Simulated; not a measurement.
# Atoms in NiPt

NiPt in the tetragonal space group P4/mmm; a = 2.679 Å and c = 3.577 Å. The picture shows the structure after relaxing cell and atoms with PBEsol.

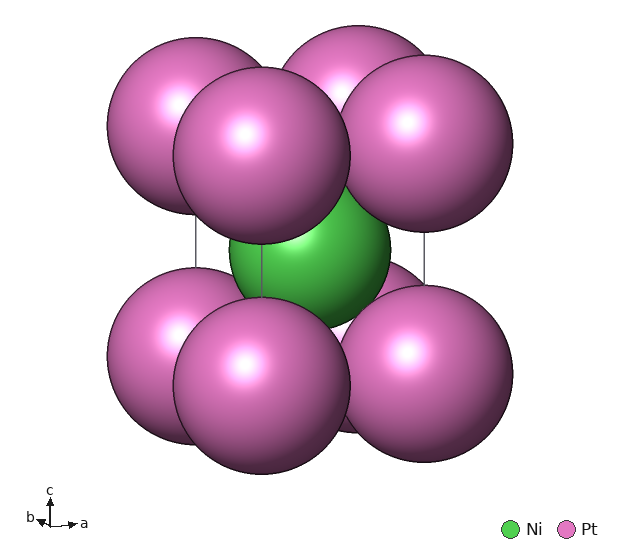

Balls are drawn so that nearest neighbours touch.

Around each Ni lie eight Pt and four Ni, at the corners of a cuboctahedron, 2.61–2.68 Å away. Around each Pt lie eight Ni and four Pt, at the corners of a cuboctahedron, 2.61–2.68 Å away.

With 1 formula unit in a cell of 25.7 Å³ the density is 16.41 g/cm³. The structure is taken as given: this run doesn't tell whether it is the form that the compound takes at room conditions.

Measured cost: 25 s on 4 threads of Intel Xeon 6975P-C (Granite Rapids), shared host (cell relaxation, PBEsol, spin-polarised, NiPt, 2 atoms, k-mesh 14×14×10, cutoff 420 eV).
